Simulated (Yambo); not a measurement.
# CsI: absorption with the interaction of electron and hole

CsI in the cubic space group Pm3̄m; a = 4.567 Å. Yambo solved the Bethe–Salpeter equation on PBE bands, whose empty ones were raised by 1.78 eV, with 3 filled and 7 empty bands. The dashed curve leaves the interaction of electron and hole out. All lines were widened by a Gaussian of 0.34 eV.

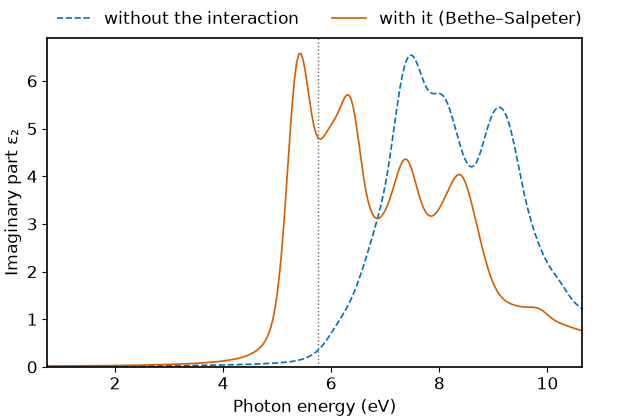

The dotted line marks the smallest vertical gap on the mesh, 5.75 eV. The run's lowest bright exciton lies at 5.37 eV, 0.38 eV below that gap: an electron and a hole bound to each other. The interaction adds strength to the first part of the spectrum. The tallest peak lies at 5.4 eV with the interaction and at 7.5 eV without.

On a mesh of 10 × 10 × 10 k-points a binding energy isn't settled, but the trend is clear. All energies rest on the gap that was put in, which can be off by over 1 eV. Only the bands nearest the gap take part, so both curves lack strength, most of all at high energy. Spin–orbit coupling, sizeable for I, isn't included.

Unless a measurement is named, the values are calculated.

Run time: 18 min on 4 MPI ranks of Arm Neoverse V1, shared host (Yambo, BSE, from stored screening, PBE, CsI, 2 atoms, k-mesh 10×10×10, cutoff 76 Ry, 7 empty bands). The earlier runs whose files it reads are not counted.
